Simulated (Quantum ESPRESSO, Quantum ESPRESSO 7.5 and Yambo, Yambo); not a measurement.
**ZrS2 (P-3m1): G0W0 with Yambo, start to end**

Wanted: ground state, empty states, screening and self-energy for ZrS2 (P-3m1).

Calculated with Quantum ESPRESSO 7.5 and Yambo 5.3.0; PBE and many-body steps on it, plane waves.

**The experiments to reproduce.**

- Gap 1.68 eV: fundamental indirect gap, quoted from earlier experiment; bulk crystal (quoted in “Stress-Tuned Optical Transitions in Layered 1T-MX2 (M= Hf, Zr, Sn; X= S, Se) Crystals”, 2022, arxiv:2210.12074).

Report form: the programs' logs are mostly left out.

## Step 1: The starting structure

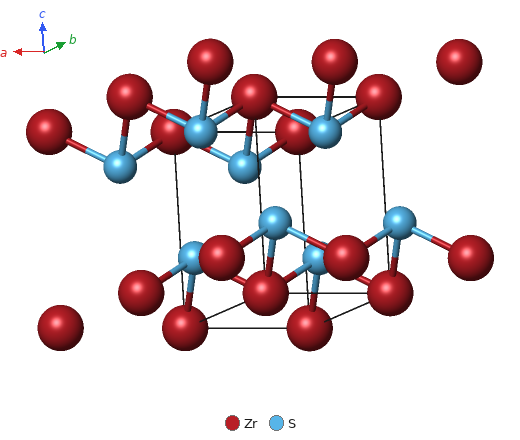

Start, viewed from a free direction; zirconium red, sulfur blue. 2×2×1 cells are drawn. Bonds to atoms that aren't drawn are left out. Some periodic images of atoms are drawn too.

The cell and positions are those that the Materials Project relaxed with its own functionals (PBE, PBE+U or r2SCAN), kept fixed.

## Step 2: Ground state

This step: Quantum ESPRESSO 7.5; DFT, PBE, plane waves, norm-conserving pseudopotentials.

The ground-state density comes first.

Contents of pw.in:

```
&control
  calculation = 'scf'
  prefix = 'x'
  outdir = 'o'
  pseudo_dir = 'pseudo'
/
&system
  ibrav = 0
  nat = 3
  ntyp = 2
  ecutwfc = 58.0
  nbnd = 17
  force_symmorphic = .true.
/
&electrons
  conv_thr = 1e-10
  electron_maxstep = 80
  mixing_beta = 0.5
/
ATOMIC_SPECIES
  Zr 91.224 Zr.upf
  S 32.06 S.upf
CELL_PARAMETERS angstrom
  3.6913825498 0.0000000000 0.0000000000
  -1.8456912749 3.1968310632 0.0000000000
  0.0000000000 0.0000000000 6.0410770100
ATOMIC_POSITIONS crystal
  Zr 0.0000000000 0.0000000000 0.0000000000
  S 0.6666666667 0.3333333333 0.7620900300
  S 0.3333333333 0.6666666667 0.2379099700
K_POINTS automatic
  6 6 4 0 0 0
```

Launch:

```
$ OMP_NUM_THREADS=1 mpirun -n 4 pw.x -nk 4 -in pw.in > pw.out
```

Elapsed: 6.2 s, on 4 MPI ranks of AMD EPYC 7R43, shared host; peak memory 0.29 GiB.

Numbers from this step:

* total energy: -1982.7689 eV
* gap: 1.069 eV
* k of the valence top: 0, 0, 0
* k of the conduction bottom: 0, -0.5, -0.5
* least direct gap: 1.628 eV

The gap is indirect, with the least direct gap 0.56 eV higher.

## Step 3: Bands along the symmetry lines

Levels along a band path, at the cheap level, show where the edges lie and whether the meshes to come will hold them.

Contents of pw.in:

```
&control
  calculation = 'bands'
  prefix = 'x'
  outdir = 'o'
  pseudo_dir = 'pseudo'
/
&system
  ibrav = 0
  nat = 3
  ntyp = 2
  ecutwfc = 58.0
  nbnd = 18
  force_symmorphic = .true.
/
&electrons
  conv_thr = 1e-9
  electron_maxstep = 80
  diago_full_acc = .true.
  diago_thr_init = 5e-6
/
ATOMIC_SPECIES
  Zr 91.224 Zr.upf
  S 32.06 S.upf
CELL_PARAMETERS angstrom
  3.6913825498 0.0000000000 0.0000000000
  -1.8456912749 3.1968310632 0.0000000000
  0.0000000000 0.0000000000 6.0410770100
ATOMIC_POSITIONS crystal
  Zr 0.0000000000 0.0000000000 0.0000000000
  S 0.6666666667 0.3333333333 0.7620900300
  S 0.3333333333 0.6666666667 0.2379099700
K_POINTS crystal
  75
  0.00000000 0.00000000 0.00000000 1
  0.06250000 0.00000000 0.00000000 1
  0.12500000 0.00000000 0.00000000 1
  0.18750000 0.00000000 0.00000000 1
  0.25000000 0.00000000 0.00000000 1
  0.31250000 0.00000000 0.00000000 1
  0.37500000 0.00000000 0.00000000 1
  0.43750000 0.00000000 0.00000000 1
  0.50000000 0.00000000 0.00000000 1
  0.47916667 0.04166667 0.00000000 1
  0.45833333 0.08333333 0.00000000 1
  0.43750000 0.12500000 0.00000000 1
  0.41666666 0.16666666 0.00000000 1
  0.39583333 0.20833333 0.00000000 1
  0.37500000 0.25000000 0.00000000 1
  0.35416666 0.29166666 0.00000000 1
  0.33333333 0.33333333 0.00000000 1
  0.29166666 0.29166666 0.00000000 1
  0.25000000 0.25000000 0.00000000 1
  0.20833333 0.20833333 0.00000000 1
  0.16666666 0.16666666 0.00000000 1
  0.12500000 0.12500000 0.00000000 1
  0.08333333 0.08333333 0.00000000 1
  0.04166667 0.04166667 0.00000000 1
  0.00000000 0.00000000 0.00000000 1
  0.00000000 0.00000000 0.06250000 1
  0.00000000 0.00000000 0.12500000 1
  0.00000000 0.00000000 0.18750000 1
  0.00000000 0.00000000 0.25000000 1
  0.00000000 0.00000000 0.31250000 1
  0.00000000 0.00000000 0.37500000 1
  0.00000000 0.00000000 0.43750000 1
  0.00000000 0.00000000 0.50000000 1
  0.06250000 0.00000000 0.50000000 1
  0.12500000 0.00000000 0.50000000 1
  0.18750000 0.00000000 0.50000000 1
  0.25000000 0.00000000 0.50000000 1
  0.31250000 0.00000000 0.50000000 1
  0.37500000 0.00000000 0.50000000 1
  0.43750000 0.00000000 0.50000000 1
  0.50000000 0.00000000 0.50000000 1
  0.47916667 0.04166667 0.50000000 1
  0.45833333 0.08333333 0.50000000 1
  0.43750000 0.12500000 0.50000000 1
  0.41666666 0.16666666 0.50000000 1
  0.39583333 0.20833333 0.50000000 1
  0.37500000 0.25000000 0.50000000 1
  0.35416666 0.29166666 0.50000000 1
  0.33333333 0.33333333 0.50000000 1
  0.29166666 0.29166666 0.50000000 1
  0.25000000 0.25000000 0.50000000 1
  0.20833333 0.20833333 0.50000000 1
  0.16666666 0.16666666 0.50000000 1
  0.12500000 0.12500000 0.50000000 1
  0.08333333 0.08333333 0.50000000 1
  0.04166667 0.04166667 0.50000000 1
  0.00000000 0.00000000 0.50000000 1
  0.50000000 0.00000000 0.50000000 1
  0.50000000 0.00000000 0.43750000 1
  0.50000000 0.00000000 0.37500000 1
  0.50000000 0.00000000 0.31250000 1
  0.50000000 0.00000000 0.25000000 1
  0.50000000 0.00000000 0.18750000 1
  0.50000000 0.00000000 0.12500000 1
  0.50000000 0.00000000 0.06250000 1
  0.50000000 -0.00000000 0.00000000 1
  0.33333333 0.33333333 0.50000000 1
  0.33333333 0.33333333 0.43750000 1
  0.33333333 0.33333333 0.37500000 1
  0.33333333 0.33333333 0.31250000 1
  0.33333333 0.33333333 0.25000000 1
  0.33333333 0.33333333 0.18750000 1
  0.33333333 0.33333333 0.12500000 1
  0.33333333 0.33333333 0.06250000 1
  0.33333333 0.33333333 0.00000000 1
```

Wall time 5.4 s (4 MPI ranks); peak memory 0.26 GiB; 20 s of CPU time.

Numbers from this step:

* gap: 1.023 eV
* k of the valence top: 0.125, 0, 0
* k of the conduction bottom: 0.5, 0, 0.5
* least direct gap: 1.628 eV

The gap is 1.023 eV, −0.046 eV from the run before at this level.

The electronic bands at the labelled points (eV, zero at the top of the highest filled band):

| point | band 9 | band 10 | band 11 | band 12 | band 13 | band 14 | band 15 | band 16 |
| --- | --- | --- | --- | --- | --- | --- | --- | --- |
| Γ | -2.77 | -0.09 | -0.09 | -0.05 | 1.58 | 1.58 | 2.42 | 5.00 |
| M | -2.45 | -2.35 | -1.65 | -1.17 | 1.19 | 3.23 | 3.49 | 5.67 |
| K | -3.26 | -1.98 | -1.98 | -1.42 | 2.19 | 3.18 | 3.18 | 4.99 |
| Γ | -2.77 | -0.09 | -0.09 | -0.05 | 1.58 | 1.58 | 2.42 | 5.00 |
| A | -2.75 | -1.57 | -0.18 | -0.18 | 1.56 | 1.56 | 2.74 | 5.28 |
| L | -2.56 | -2.20 | -0.97 | -0.79 | 1.02 | 3.23 | 3.49 | 5.29 |
| H | -3.04 | -1.85 | -1.75 | -1.75 | 2.29 | 2.93 | 2.93 | 5.50 |
| A | -2.75 | -1.57 | -0.18 | -0.18 | 1.56 | 1.56 | 2.74 | 5.28 |
| jump to L | -2.56 | -2.20 | -0.97 | -0.79 | 1.02 | 3.23 | 3.49 | 5.29 |
| M | -2.45 | -2.35 | -1.65 | -1.17 | 1.19 | 3.23 | 3.49 | 5.67 |
| jump to H | -3.04 | -1.85 | -1.75 | -1.75 | 2.29 | 2.93 | 2.93 | 5.50 |
| K | -3.26 | -1.98 | -1.98 | -1.42 | 2.19 | 3.18 | 3.18 | 4.99 |

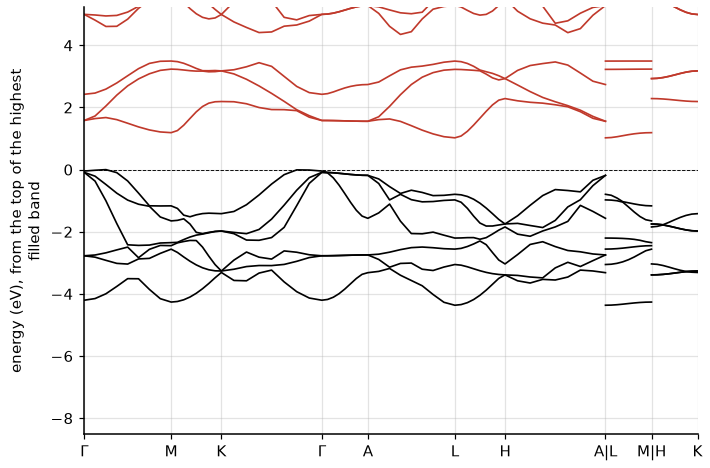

Electronic bands along the path; lines of filled and empty bands in two colours.

## Step 4: Empty states on the mesh, 6×6×4 mesh, 98 bands

The sums over transitions need many empty states on a uniform mesh; this step solves for them.

Contents of pw.in:

```
&control
  calculation = 'nscf'
  prefix = 'x'
  outdir = 'o'
  pseudo_dir = 'pseudo'
/
&system
  ibrav = 0
  nat = 3
  ntyp = 2
  ecutwfc = 58.0
  nbnd = 98
  force_symmorphic = .true.
/
&electrons
  conv_thr = 1e-9
  electron_maxstep = 80
  diago_full_acc = .true.
  diago_thr_init = 5e-6
/
ATOMIC_SPECIES
  Zr 91.224 Zr.upf
  S 32.06 S.upf
CELL_PARAMETERS angstrom
  3.6913825498 0.0000000000 0.0000000000
  -1.8456912749 3.1968310632 0.0000000000
  0.0000000000 0.0000000000 6.0410770100
ATOMIC_POSITIONS crystal
  Zr 0.0000000000 0.0000000000 0.0000000000
  S 0.6666666667 0.3333333333 0.7620900300
  S 0.3333333333 0.6666666667 0.2379099700
K_POINTS automatic
  6 6 4 0 0 0
```

The job ended after 11 s (4 MPI ranks; peak memory 0.36 GiB).

This step gave:

```
gap                                                           : 1.069 eV
k of the valence top                                          : 0, 0, 0
k of the conduction bottom                                    : 0, -0.5, -0.5
least direct gap                                              : 1.628 eV
k points computed                                             : 24
lowest point of the top converged band, above the valence top : 55.3957 eV
```

On this mesh the gap is 1.069 eV.

## Step 5: Conversion and set-up

This step: Yambo 5.3.0; conversion and set-up on PBE, plane waves, norm-conserving pseudopotentials.

The states are converted to the many-body program's format and the q mesh is built.

Launch:

```
$ (cd o/x.save; p2y > p2y.log; mv SAVE ../..); yambo > setup.log
```

## Step 6: Screening and self-energy, 6×6×4 mesh, 98 bands, screening to 108.8 eV

Now the one-shot GW correction: screening in the RPA, then the self-energy of the levels asked for.

This step: G0W0 on PBE, plane waves, norm-conserving pseudopotentials.

Contents of gw1.in:

```
HF_and_locXC
gw0
dyson
ppa
em1d
rim_cut
RandQpts= 1000000
RandGvec= 1 RL
EXXRLvcs= 58 Ry
VXCRLvcs= 232 Ry
Chimod= "HARTREE"
% BndsRnXp
 1 | 98 |
%
NGsBlkXp= 8 Ry
% LongDrXp
 1 | 1 | 1 |
%
% GbndRnge
 1 | 98 |
%
DysSolver= "n"
ExtendOut
PPAPntXp= 27.21138 eV
% QPkrange
 1 | 1 | 11 | 14 |
 12 | 12 | 11 | 14 |
%
```

Launch:

```
$ OMP_NUM_THREADS=1 mpirun -n 4 yambo -F gw1.in -J gw1 -C gw1 > gw1.log
```

Numbers from this step:

| Property | Result |
| --- | --- |
| G0W0 gap on the points computed | 2.116 eV |
| starting gap on the mesh | 1.069 eV |
| k of the valence top | 0, 0, 0 |
| k of the conduction bottom | 0, -0.5, -0.5 |
| least direct G0W0 gap on the computed points | 2.878 eV |
| Z at the valence top | 0.7742 |
| Z at the conduction bottom | 0.7903 |

The gap on the mesh goes from 1.07 eV to 2.12 eV, a correction of +1.05 eV.

Limits: finite bands, cutoff and mesh; no spin-orbit coupling. v1 is the top filled band, c1 the lowest empty one. Levels before and after the correction, in eV, zero at the valence-band top of each column:

|  | conduction bottom | valence top |
| --- | --- | --- |
| Kohn-Sham | 1.07 | 0.00 |
| G0W0 | 2.12 | 0.00 |

|  | level | energy (eV) |
| --- | --- | --- |
| Kohn-Sham | Γ v2 | -0.042 |
| Kohn-Sham | Γ v1 | 0.000 |
| Kohn-Sham | Γ c1-c2 | 1.628 |
| Kohn-Sham | (0 -0.5 -0.5) v2 | -0.928 |
| Kohn-Sham | (0 -0.5 -0.5) v1 | -0.748 |
| Kohn-Sham | (0 -0.5 -0.5) c1 | 1.069 |
| Kohn-Sham | (0 -0.5 -0.5) c2 | 3.272 |
| G0W0 | Γ v2 | -0.017 |
| G0W0 | Γ v1 | 0.000 |
| G0W0 | Γ c1-c2 | 2.879 |
| G0W0 | (0 -0.5 -0.5) v2 | -0.990 |
| G0W0 | (0 -0.5 -0.5) v1 | -0.801 |
| G0W0 | (0 -0.5 -0.5) c1 | 2.116 |
| G0W0 | (0 -0.5 -0.5) c2 | 4.724 |

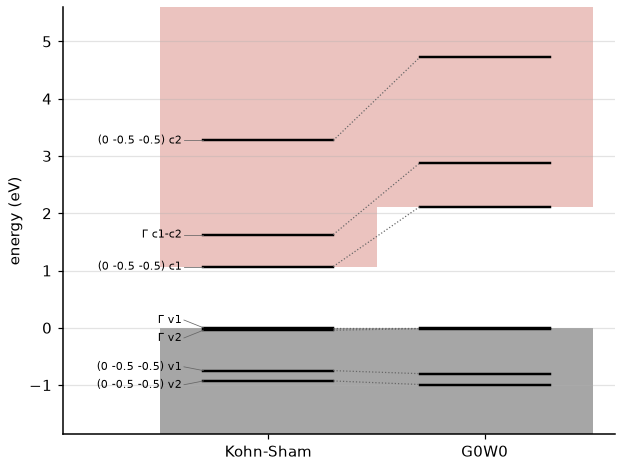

Levels before and after the correction. Shaded: valence and conduction bands.

## Step 7: Where the time went

Times are wall times on the hardware named with each run, good to a factor of about two.

| step | time | memory (GiB) |
| --- | --- | --- |
| ground state | 6.2 s | 0.29 |
| bands along the symmetry lines | 5.4 s | 0.26 |
| empty states on the mesh | 11 s | 0.36 |

## Step 8: What came out

| Property | Result |
| --- | --- |
| PBE gap | 1.02 eV, indirect |
| G0W0 gap on the mesh | 2.12 eV |
| G0W0 gap over the zone (rigid shift) | 2.07 eV |
| GW settings | 6×6×4 mesh, 98 bands, screening to 108.8 eV, Godby-Needs plasmon pole |
| known limits | not at the basis limit; no spin-orbit coupling |

In words: G0W0 moves the gap on the mesh from 1.07 eV to 2.12 eV (+1.05 eV), with Z of 0.77 and 0.79 at the edges. The mesh misses the band edges by 0.05 eV in all; a rigid shift gives 2.07 eV for the zone. Only 2 of the mesh's irreducible points were corrected, so a valley elsewhere could overtake. The dearest step here is «screening and self-energy». Against experiment, by G0W0@PBE: the gap of 2.07 eV lies +0.39 eV from the measured 1.68 eV (indirect, quoted 2022). The calculation has static nuclei and no excitons; a measured gap holds zero-point and thermal motion, which mostly lowers it. Bands and cutoff are finite, so the gap is not at the basis limit. The miss can reach some tenths of an eV and take either sign; the mesh is an error of its own. In the G0W0 run levels were corrected at 2 k points alone, so a gap called «on the mesh» is the least over those, and an edge elsewhere would be missed. The many-body steps are scalar-relativistic: spin-orbit coupling is not in them.

[Paths, hosts, dates, memory and timing lines, banners, echoed tables and standing remarks are left out of the program output.]

[Logs are printed without paths, hosts, clocks, repeated set-up lines and the standing remarks that a program may print on its own settings, such as how far it seeks lower states.]

[Runs of the session that timed out or met a known fault of the program may be left out.]

[Hosts, paths, dates, database ids (printed as entryN), source tags and the programs' standing remarks are cut or masked in the printed files.]
